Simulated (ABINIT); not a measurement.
## MgO (scaled on purpose to 0.92 of the tabulated volume): electron–phonon self-energy of the band edges in ABINIT

Aim: the zero-point and thermal shift of the gap of MgO (scaled on purpose to 0.92 of the tabulated volume) in non-adiabatic Allen–Heine–Cardona theory.

Method: DFT PBEsol, scalar-relativistic, plane waves, PseudoDojo norm-conserving pseudopotentials, in ABINIT 10.8.3.

## (1) Starting point

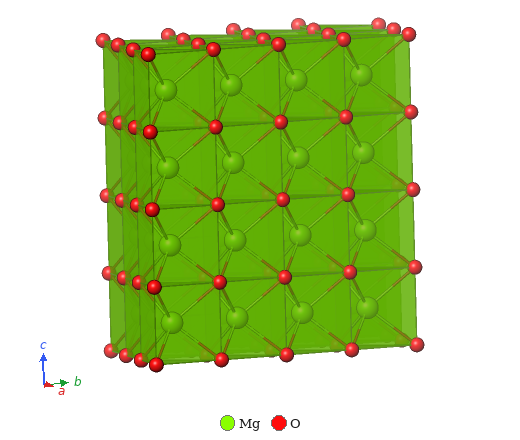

The cell as given, slightly off an axis (magnesium green, oxygen red). 2×3×3 cells are drawn. Some periodic images of atoms are drawn too.

## (2) Relaxation

Band edges move by tens of meV for each per cent of volume, so cell and ions are relaxed before anything is read from the bands.

The input, relax.abi:

```
# relaxation
ionmov 2
optcell 3
ecutsm 0.5
dilatmx 1.08
ntime 40
tolmxf 2.0d-06
tolvrs 1.0d-14
prtwf 0
prtden 0
chksymtnons 0

# basis, mesh and filling
ecut 42.0
ngkpt 6 6 6
nshiftk 1
shiftk 0.0 0.0 0.0
istwfk *1
occopt 1
nband 8
nstep 100
diemac 9.0
prtebands 0
prtgsr 0

# cell and atoms
acell 3*1.0 Angstrom
rprim 
    2.857486299 0.0 0.0
    -1.428743149 2.474655729 0.0
    0.0 0.0 2.606226826
ntypat 2
znucl 12 8
natom 2
typat 1 2
xred 
    0.0 0.0 0.0
    0.33333333 0.66666667 0.5
pp_dirpath "./pseudo"
pseudos "Mg.upf, O.upf"
```

On the command line:

```sh
$ OMP_NUM_THREADS=1 mpirun -n 4 abinit relax.abi > relax.log
```

Numbers of over 12 decimals in the logs are rounded to 6 here.

What it wrote:

```text
- input  file    -> relax.abi
- output file    -> relax.abo
- root for input  files -> relaxi
- root for output files -> relaxo

 Symmetries : space group P-6 m 2 (#187); Bravais hP (primitive hexag.)
================================================================================
 Values of the parameters that define the memory need of the present run
     intxc =       0    ionmov =       2      iscf =       7    lmnmax =       5
[...]
0.01389    0.02778    0.05556    0.00926
           xangst      4.3379577270E-27  2.5045210574E-27  0.0000000000E+00
[...]
xcart      8.1975520499E-27  4.7328588751E-27  0.0000000000E+00
                       6.2882948125E-10  3.1122712486E+00  2.4709900432E+00
             xred      2.0276119942E-27  1.0138059950E-27  0.0000000000E+00
                       3.3333333333E-01  6.6666666667E-01  5.0000000000E-01
            znucl       12.00000    8.00000

================================================================================
[key lines of the parts left out:]
pressure_GPa:   8.8281E+00
Total energy (etotal) [Ha]= -7.58859643859587E+01
```

The job ended after 20 s (4 MPI ranks of Intel Xeon at 2.70GHz, shared host; peak memory 0.08 GiB).

Relaxation path:

| step | energy less that of the first step (eV) | largest force (eV/Å) | volume (Å³) |
| --- | --- | --- | --- |
| 1 | 0.0000 | 0.0000 | 18.43 |
| 2 | -0.0005 | 0.0000 | 18.43 |
| 3 | -0.0006 | 0.0000 | 18.43 |

| conventional cell, symmetrised | before | after | change |
| --- | --- | --- | --- |
| a (Å) | 2.857 | 2.853 | -0.2 % |
| b (Å) | 2.857 | 2.853 | -0.2 % |
| c (Å) | 2.606 | 2.615 | +0.3 % |
| volume (Å³/atom) | 9.21 | 9.21 | -0.0 % |

Final coordinates:

```cif
data_structure
_symmetry_space_group_name_H-M 'P 1'
_symmetry_Int_Tables_number 1
_cell_length_a 2.8526
_cell_length_b 2.8526
_cell_length_c 2.6152
_cell_angle_alpha 90.000
_cell_angle_beta 90.000
_cell_angle_gamma 120.000
_cell_volume 18.43
loop_
_atom_site_label
_atom_site_type_symbol
_atom_site_fract_x
_atom_site_fract_y
_atom_site_fract_z
_atom_site_occupancy
Mg1 Mg 0.00000 0.00000 0.00000 1
O2 O 0.33333 0.66667 0.50000 1
```

This step gave:

| Quantity | Value |
| --- | --- |
| free energy | -2064.9623 eV |
| volume per atom | 9.215 Å³ |
| pressure | 8.828 GPa |

The cell shrank by 0.0 % in volume.

## (3) Ground state

The ground state, with its potential written out for the Sternheimer part of the self-energy.

The input, gs.abi:

```
# ground state
tolvrs 1.0d-16
prtden 1
prtwf 1

# basis, mesh and filling
ecut 42.0
ngkpt 8 8 8
nshiftk 1
shiftk 0.0 0.0 0.0
istwfk *1
occopt 1
nband 8
nstep 100
diemac 9.0
prtebands 0
prtgsr 0

# cell and atoms
acell 3*1.0 Angstrom
rprim 
    2.852588984 0.0 0.0
    -1.426294492 2.470414527 0.0
    0.0 0.0 2.615183238
ntypat 2
znucl 12 8
natom 2
typat 1 2
xred 
    0.0 0.0 0.0
    0.3333333333 0.6666666667 0.5
pp_dirpath "./pseudo"
pseudos "Mg.upf, O.upf"

prtpot 1
```

On the command line:

```sh
$ OMP_NUM_THREADS=1 mpirun -n 4 abinit gs.abi > gs.log
```

What it wrote:

```text
- input  file    -> gs.abi
- output file    -> gs.abo
- root for input  files -> gsi
- root for output files -> gso

 Symmetries : space group P-6 m 2 (#187); Bravais hP (primitive hexag.)
================================================================================
 Values of the parameters that define the memory need of the present run
     intxc =       0    ionmov =       0      iscf =       7    lmnmax =       5
     lnmax =       5     mgfft =      32  mpssoang =       3    mqgrid =    3001
[...]
0.02344    0.02344    0.00391    0.02344    0.02344    0.02344
                       [...]
           xangst      0.0000000000E+00  0.0000000000E+00  0.0000000000E+00
[...]
xcart      0.0000000000E+00  0.0000000000E+00  0.0000000000E+00
                      -6.1785043618E-16  3.1122712490E+00  2.4709900444E+00
             xred      0.0000000000E+00  0.0000000000E+00  0.0000000000E+00
                       3.3333333333E-01  6.6666666667E-01  5.0000000000E-01
            znucl       12.00000    8.00000

================================================================================
[key lines of the parts left out:]
pressure_GPa:   8.7675E+00
```

Run time: 13 s. Hardware: 4 MPI ranks; peak memory 0.08 GiB; 51 s of CPU time.

Numbers from this step:

```yaml
free_energy: -2064.9636 eV
pressure: 8.767 GPa
```

The run ends at a pressure of 8.77 GPa.

## (4) Phonons and first-order potentials

Phonons and first-order potentials on the 4×4×4 mesh, with the field response for the long-range dipole terms.

The input, dfpt.abi:

```
ndtset 13

# common to the responses
getwfk_filepath "gso_WFK"
nqpt 1
kptopt 3
rfphon 1
rfatpol 1 2
rfdir 1 1 1
tolvrs 1.0d-08
prtpot 1
prtwf 0
prepgkk 0

# d/dk
qpt1 0.0 0.0 0.0
kptopt1 2
rfphon1 0
rfelfd1 2
iscf1 -3
tolvrs1 0.0
tolwfr1 1.0d-18
prtwf1 1
prtpot1 0

# zone centre: displacements and field
qpt2 0.0 0.0 0.0
kptopt2 2
rfelfd2 3
getddk2 1

# the other wavevectors
qpt3 0.25 0.0 0.0
qpt4 0.5 0.0 0.0
qpt5 0.25 0.25 0.0
qpt6 0.0 0.0 0.25
qpt7 0.25 0.0 0.25
qpt8 0.5 0.0 0.25
qpt9 0.25 0.25 0.25
qpt10 0.0 0.0 0.5
qpt11 0.25 0.0 0.5
qpt12 0.5 0.0 0.5
qpt13 0.25 0.25 0.5
getwfq_filepath3 "gso_WFK"
getwfq_filepath4 "gso_WFK"
getwfq_filepath5 "gso_WFK"
getwfq_filepath6 "gso_WFK"
getwfq_filepath7 "gso_WFK"
getwfq_filepath8 "gso_WFK"
getwfq_filepath9 "gso_WFK"
getwfq_filepath10 "gso_WFK"
getwfq_filepath11 "gso_WFK"
getwfq_filepath12 "gso_WFK"
getwfq_filepath13 "gso_WFK"

# basis, mesh and filling
ecut 42.0
ngkpt 8 8 8
nshiftk 1
shiftk 0.0 0.0 0.0
istwfk *1
occopt 1
nband 8
nstep 100
diemac 9.0
prtebands 0
prtgsr 0

# cell and atoms
acell 3*1.0 Angstrom
rprim 
    2.852588984 0.0 0.0
    -1.426294492 2.470414527 0.0
    0.0 0.0 2.615183238
ntypat 2
znucl 12 8
natom 2
typat 1 2
xred 
    0.0 0.0 0.0
    0.3333333333 0.6666666667 0.5
pp_dirpath "./pseudo"
pseudos "Mg.upf, O.upf"
```

On the command line:

```sh
$ OMP_NUM_THREADS=1 mpirun -n 4 abinit dfpt.abi > dfpt.log
```

What it wrote:

```text
- input  file    -> dfpt.abi
- output file    -> dfpt.abo
- root for input  files -> dfpti
- root for output files -> dfpto

 DATASET    1 : space group P-6 m 2 (#187); Bravais hP (primitive hexag.)
================================================================================
 Values of the parameters that define the memory need for DATASET  1 (RF).
     intxc =       0      iscf =      -3    lmnmax =       5     lnmax =       5
     mgfft =      32  mpssoang =       3    mqgrid =    3001     natom =       2
[...]
[...]
                       outvars : Printing only first  50 k-points.
           xangst      0.0000000000E+00  0.0000000000E+00  0.0000000000E+00
[...]
xcart      0.0000000000E+00  0.0000000000E+00  0.0000000000E+00
                      -6.1785043618E-16  3.1122712490E+00  2.4709900444E+00
             xred      0.0000000000E+00  0.0000000000E+00  0.0000000000E+00
                       3.3333333333E-01  6.6666666667E-01  5.0000000000E-01
            znucl       12.00000    8.00000

================================================================================
```

It took 46 min on 4 MPI ranks; peak memory 0.16 GiB; 3 h of CPU time.

ε∞:

```
3.35 0.00 0.00
0.00 3.35 0.00
0.00 0.00 3.43
```

The principal values of the ε∞ are 3.35, 3.35 and 3.43.

## (5) Bands for the sum, k-mesh 4×4×4

The sum over wavevectors needs wavefunctions at k + q, with a few empty bands.

The input, nscf4_18.abi:

```
# bands on the mesh of the sum
iscf -2
getden_filepath "gso_DEN"
tolwfr 1.0d-16
nbdbuf 4
prtwf 1

# basis, mesh and filling
ecut 42.0
ngkpt 4 4 4
nshiftk 1
shiftk 0.0 0.0 0.0
istwfk *1
occopt 1
nband 22
nstep 100
diemac 9.0
prtebands 0
prtgsr 0

# cell and atoms
acell 3*1.0 Angstrom
rprim 
    2.852588984 0.0 0.0
    -1.426294492 2.470414527 0.0
    0.0 0.0 2.615183238
ntypat 2
znucl 12 8
natom 2
typat 1 2
xred 
    0.0 0.0 0.0
    0.3333333333 0.6666666667 0.5
pp_dirpath "./pseudo"
pseudos "Mg.upf, O.upf"
```

On the command line:

```sh
$ OMP_NUM_THREADS=1 mpirun -n 4 abinit nscf4_18.abi > nscf4_18.log
```

What it wrote:

```text
- input  file    -> nscf4_18.abi
- output file    -> nscf4_18.abo
- root for input  files -> nscf4_18i
- root for output files -> nscf4_18o

 Symmetries : space group P-6 m 2 (#187); Bravais hP (primitive hexag.)
================================================================================
 Values of the parameters that define the memory need of the present run
     intxc =       0    ionmov =       0      iscf =      -2    lmnmax =       5
     lnmax =       5     mgfft =      32  mpssoang =       3    mqgrid =    3001
[...]
wtk        0.01563    0.09375    0.04688    0.09375    0.03125    0.18750
                         0.09375    0.18750    0.01563    0.09375    0.04688    0.09375
           xangst      0.0000000000E+00  0.0000000000E+00  0.0000000000E+00
[...]
xcart      0.0000000000E+00  0.0000000000E+00  0.0000000000E+00
                      -6.1785043618E-16  3.1122712490E+00  2.4709900444E+00
             xred      0.0000000000E+00  0.0000000000E+00  0.0000000000E+00
                       3.3333333333E-01  6.6666666667E-01  5.0000000000E-01
            znucl       12.00000    8.00000

================================================================================
```

The job ended after 5.5 s (4 MPI ranks; peak memory 0.07 GiB).

This step gave:

```yaml
gap_on_the_mesh_of_this_run: 3.673 eV
```

## (6) The electron–phonon self-energy, k-mesh 4×4×4, fine mesh 4×4×4

The Fan–Migdal and Debye–Waller terms at the band edges. High empty bands enter by the Sternheimer equation, and the divergence of polar coupling at the zone centre is integrated analytically.

The input, eph_q4.abi:

```
# electron-phonon self-energy
optdriver 7
eph_task 4
getddb_filepath "merged_DDB"
getdvdb_filepath "merged_DVDB"
getwfk_filepath "nscf4_18o_WFK"
getpot_filepath "gso_POT"
ddb_ngqpt 4 4 4
eph_ngqpt_fine 4 4 4
eph_stern 1
eph_intmeth 1
zcut 0.01 eV
tmesh 0.0 100.0 9
gw_qprange 0
symsigma 1
eph_frohl_ntheta 12
nfreqsp 241
freqspmax 2.4 eV
prtphdos 0
mixprec 1
boxcutmin 1.1
tolwfr 1.0d-14

# basis, mesh and filling
ecut 42.0
ngkpt 4 4 4
nshiftk 1
shiftk 0.0 0.0 0.0
istwfk *1
occopt 1
nband 18
nstep 100
diemac 9.0
prtebands 0
prtgsr 0

# cell and atoms
acell 3*1.0 Angstrom
rprim 
    2.852588984 0.0 0.0
    -1.426294492 2.470414527 0.0
    0.0 0.0 2.615183238
ntypat 2
znucl 12 8
natom 2
typat 1 2
xred 
    0.0 0.0 0.0
    0.3333333333 0.6666666667 0.5
pp_dirpath "./pseudo"
pseudos "Mg.upf, O.upf"
```

The input, mrgddb.in:

```
merged_DDB
merged
12
dfpto_DS2_DDB
dfpto_DS3_DDB
dfpto_DS4_DDB
dfpto_DS5_DDB
dfpto_DS6_DDB
dfpto_DS7_DDB
dfpto_DS8_DDB
dfpto_DS9_DDB
dfpto_DS10_DDB
dfpto_DS11_DDB
dfpto_DS12_DDB
dfpto_DS13_DDB
```

The input, mrgdv.in:

```
merged_DVDB
merged
60
dfpto_DS2_POT1
dfpto_DS2_POT3
dfpto_DS2_POT4
dfpto_DS2_POT6
dfpto_DS3_POT1
dfpto_DS3_POT2
dfpto_DS3_POT3
dfpto_DS3_POT4
dfpto_DS3_POT5
dfpto_DS3_POT6
dfpto_DS4_POT1
dfpto_DS4_POT2
dfpto_DS4_POT3
dfpto_DS4_POT4
dfpto_DS4_POT5
dfpto_DS4_POT6
dfpto_DS5_POT1
dfpto_DS5_POT3
dfpto_DS5_POT4
dfpto_DS5_POT6
dfpto_DS6_POT1
dfpto_DS6_POT3
dfpto_DS6_POT4
dfpto_DS6_POT6
dfpto_DS7_POT1
dfpto_DS7_POT2
dfpto_DS7_POT3
dfpto_DS7_POT4
dfpto_DS7_POT5
dfpto_DS7_POT6
dfpto_DS8_POT1
dfpto_DS8_POT2
dfpto_DS8_POT3
dfpto_DS8_POT4
dfpto_DS8_POT5
dfpto_DS8_POT6
dfpto_DS9_POT1
dfpto_DS9_POT3
dfpto_DS9_POT4
dfpto_DS9_POT6
dfpto_DS10_POT1
dfpto_DS10_POT3
dfpto_DS10_POT4
dfpto_DS10_POT6
dfpto_DS11_POT1
dfpto_DS11_POT2
dfpto_DS11_POT3
dfpto_DS11_POT4
dfpto_DS11_POT5
dfpto_DS11_POT6
dfpto_DS12_POT1
dfpto_DS12_POT2
dfpto_DS12_POT3
dfpto_DS12_POT4
dfpto_DS12_POT5
dfpto_DS12_POT6
dfpto_DS13_POT1
dfpto_DS13_POT3
dfpto_DS13_POT4
dfpto_DS13_POT6
```

On the command line:

```sh
$ OMP_NUM_THREADS=1 mpirun -n 4 abinit eph_q4.abi > eph_q4.log
```

What it wrote:

```text
- input  file    -> eph_q4.abi
- output file    -> eph_q4.abo
- root for input  files -> eph_q4i
- root for output files -> eph_q4o

 Symmetries : space group P-6 m 2 (#187); Bravais hP (primitive hexag.)
================================================================================
 Values of the parameters that define the memory need of the present run
     intxc =       0    ionmov =       0      iscf =       7    lmnmax =       5
     lnmax =       5     mgfft =      18  mpssoang =       3    mqgrid =    3001
[...]
tolwfr      1.00000000E-14
            tmesh      0.00000000E+00  1.00000000E+02  9.00000000E+00
            typat      1  2
           xangst      0.0000000000E+00  0.0000000000E+00  0.0000000000E+00
[...]
xcart      0.0000000000E+00  0.0000000000E+00  0.0000000000E+00
                      -6.1785043618E-16  3.1122712490E+00  2.4709900444E+00
             xred      0.0000000000E+00  0.0000000000E+00  0.0000000000E+00
                       3.3333333333E-01  6.6666666667E-01  5.0000000000E-01
             zcut      3.67493222E-04 Hartree
            znucl       12.00000    8.00000

================================================================================
```

The job ended after 9.3 s (4 MPI ranks; peak memory 0.08 GiB).

Bands 1 to 8 are filled; E_QP and Z are left blank where the level sits near a pole and the linearised equation fails. Self energy, by row:

| T (K) | k1 | k2 | k3 | band | E_KS (eV) | E_QP (eV) | E_QP - E_KS (eV) | Re Sigma(E_KS) (eV) | Im Sigma(E_KS) (eV) | Z | Fan-Migdal (eV) | Debye-Waller (eV) |
| --- | --- | --- | --- | --- | --- | --- | --- | --- | --- | --- | --- | --- |
| 0 | 0.25 | 0.25 | 0 | 8 | 5.317 | - | - | 0.704 | -0.047 | - | -4.269 | 4.972 |
| 0 | 0.25 | 0.25 | 0 | 9 | 13.48 | - | - | -0.446 | -0.046 | - | -3.402 | 2.956 |
| 300 | 0.25 | 0.25 | 0 | 8 | 5.317 | - | - | 0.701 | -0.06 | - | -9.733 | 10.43 |
| 300 | 0.25 | 0.25 | 0 | 9 | 13.48 | - | - | -0.424 | -0.055 | - | -6.056 | 5.632 |
| 600 | 0.25 | 0.25 | 0 | 8 | 5.317 | - | - | 0.729 | -0.096 | - | -18.21 | 18.94 |
| 600 | 0.25 | 0.25 | 0 | 9 | 13.48 | - | - | -0.344 | -0.085 | - | -10.48 | 10.14 |
| 0 | 0 | 0 | 0 | 8 | 4.933 | - | - | 0.138 | -0.02 | - | -4.752 | 4.89 |
| 0 | 0 | 0 | 0 | 9 | 8.99 | 8.577 | -0.413 | -0.421 | 0 | 0.98 | -0.4 | -0.022 |
| 300 | 0 | 0 | 0 | 8 | 4.933 | - | - | 0.093 | -0.027 | - | -10.2 | 10.3 |
| 300 | 0 | 0 | 0 | 9 | 8.99 | 8.562 | -0.428 | -0.443 | 0 | 0.964 | -0.376 | -0.068 |
| 600 | 0 | 0 | 0 | 8 | 4.933 | - | - | -0.012 | -0.041 | - | -18.73 | 18.71 |
| 600 | 0 | 0 | 0 | 9 | 8.99 | 8.52 | -0.47 | -0.501 | -0.001 | 0.939 | -0.364 | -0.136 |

Non-adiabatic Allen-Heine-Cardona theory, fixed cell. The shift of the fundamental gap, on the mass shell by temperature:

| temperature (K) | shift of the fundamental gap, on the mass shell (meV) |
| --- | --- |
| 0 | -1125 |
| 100 | -1124 |
| 200 | -1129 |
| 300 | -1144 |
| 400 | -1169 |
| 500 | -1198 |
| 600 | -1230 |
| 700 | -1264 |
| 800 | -1299 |

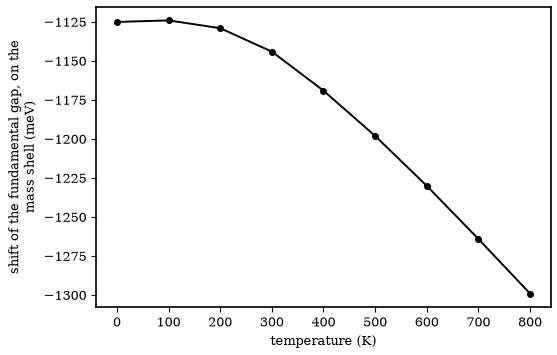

Shift of the fundamental gap, on the mass shell, plotted against temperature.

## (7) Self-energy, k-mesh 8×8×8, fine mesh 8×8×8

A denser mesh for the sum, with the potentials interpolated from the coarse one.

eph_q8.abi, as its differences from eph_q4.abi of step 6:

```diff
@@ -5,6 +5,6 @@
 getdvdb_filepath "merged_DVDB"
-getwfk_filepath "nscf4_18o_WFK"
+getwfk_filepath "nscf8_18o_WFK"
 getpot_filepath "gso_POT"
 ddb_ngqpt 4 4 4
-eph_ngqpt_fine 4 4 4
+eph_ngqpt_fine 8 8 8
 eph_stern 1
@@ -25,3 +25,3 @@
 ecut 42.0
-ngkpt 4 4 4
+ngkpt 8 8 8
 nshiftk 1
```

On the command line:

```sh
$ OMP_NUM_THREADS=1 mpirun -n 4 abinit eph_q8.abi > eph_q8.log
```

What it wrote:

```text
- input  file    -> eph_q8.abi
- output file    -> eph_q8.abo
- root for input  files -> eph_q8i
- root for output files -> eph_q8o

 Symmetries : space group P-6 m 2 (#187); Bravais hP (primitive hexag.)
================================================================================
 Values of the parameters that define the memory need of the present run
     intxc =       0    ionmov =       0      iscf =       7    lmnmax =       5
     lnmax =       5     mgfft =      18  mpssoang =       3    mqgrid =    3001
[...]
tolwfr      1.00000000E-14
            tmesh      0.00000000E+00  1.00000000E+02  9.00000000E+00
            typat      1  2
           xangst      0.0000000000E+00  0.0000000000E+00  0.0000000000E+00
[...]
xcart      0.0000000000E+00  0.0000000000E+00  0.0000000000E+00
                      -6.1785043618E-16  3.1122712490E+00  2.4709900444E+00
             xred      0.0000000000E+00  0.0000000000E+00  0.0000000000E+00
                       3.3333333333E-01  6.6666666667E-01  5.0000000000E-01
             zcut      3.67493222E-04 Hartree
            znucl       12.00000    8.00000

================================================================================
```

Elapsed: 19 s, on 4 MPI ranks; peak memory 0.1 GiB.

Bands 1 to 8 are filled; E_QP and Z are left blank where the level sits near a pole and the linearised equation fails. Self energy, by row:

| T (K) | k1 | k2 | k3 | band | E_KS (eV) | E_QP (eV) | E_QP - E_KS (eV) | Re Sigma(E_KS) (eV) | Im Sigma(E_KS) (eV) | Z | Fan-Migdal (eV) | Debye-Waller (eV) |
| --- | --- | --- | --- | --- | --- | --- | --- | --- | --- | --- | --- | --- |
| 0 | 0.375 | 0.25 | 0 | 8 | 5.36 | - | - | 0.425 | -0.019 | - | -4.441 | 4.866 |
| 0 | 0.375 | 0.25 | 0 | 9 | 13.97 | - | - | -0.003 | -0.028 | - | -3.201 | 3.199 |
| 300 | 0.375 | 0.25 | 0 | 8 | 5.36 | - | - | 0.434 | -0.045 | - | -9.947 | 10.38 |
| 300 | 0.375 | 0.25 | 0 | 9 | 13.97 | - | - | 0.018 | -0.032 | - | -6.198 | 6.217 |
| 600 | 0.375 | 0.25 | 0 | 8 | 5.36 | - | - | 0.468 | -0.117 | - | -18.35 | 18.82 |
| 600 | 0.375 | 0.25 | 0 | 9 | 13.97 | - | - | 0.107 | -0.044 | - | -11.09 | 11.2 |
| 0 | 0 | 0 | 0 | 8 | 4.933 | - | - | 0.439 | -0.111 | - | -4.34 | 4.779 |
| 0 | 0 | 0 | 0 | 9 | 8.99 | 8.735 | -0.255 | -0.265 | 0 | 0.964 | -0.24 | -0.025 |
| 300 | 0 | 0 | 0 | 8 | 4.933 | - | - | 0.467 | -0.127 | - | -9.782 | 10.25 |
| 300 | 0 | 0 | 0 | 9 | 8.99 | 8.715 | -0.275 | -0.29 | -0.001 | 0.947 | -0.206 | -0.084 |
| 600 | 0 | 0 | 0 | 8 | 4.933 | - | - | 0.544 | -0.168 | - | -18.06 | 18.61 |
| 600 | 0 | 0 | 0 | 9 | 8.99 | 8.662 | -0.328 | -0.358 | -0.001 | 0.915 | -0.189 | -0.17 |

Non-adiabatic Allen-Heine-Cardona theory, fixed cell. The shift of the fundamental gap, on the mass shell by temperature:

| temperature (K) | shift of the fundamental gap, on the mass shell (meV) |
| --- | --- |
| 0 | -690 |
| 100 | -690 |
| 200 | -701 |
| 300 | -724 |
| 400 | -755 |
| 500 | -790 |
| 600 | -826 |
| 700 | -865 |
| 800 | -904 |

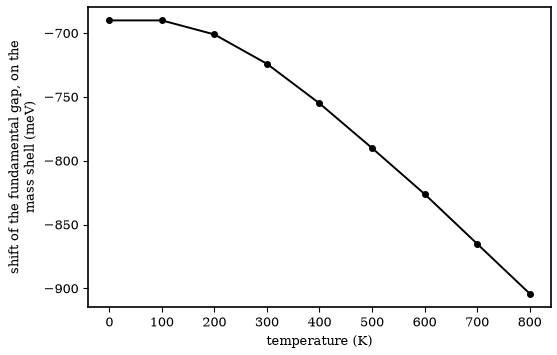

Shift of the fundamental gap, on the mass shell against temperature.

On the mass shell the zero-point shift moves by +435 meV from the mesh before. The band edge has moved to another point of the mesh, so part of the change comes from another state.

[end of part 1 of 2]

[Launcher and loader lines and one remark on files are left out of these logs.]

[Logs are printed without paths, hosts, clocks, repeated set-up lines and the standing remarks that a program may print on its own settings, such as how far it seeks lower states.]

[Hosts, paths, dates, database ids (printed as entryN), source tags and the programs' standing remarks are cut or masked in the printed files.]
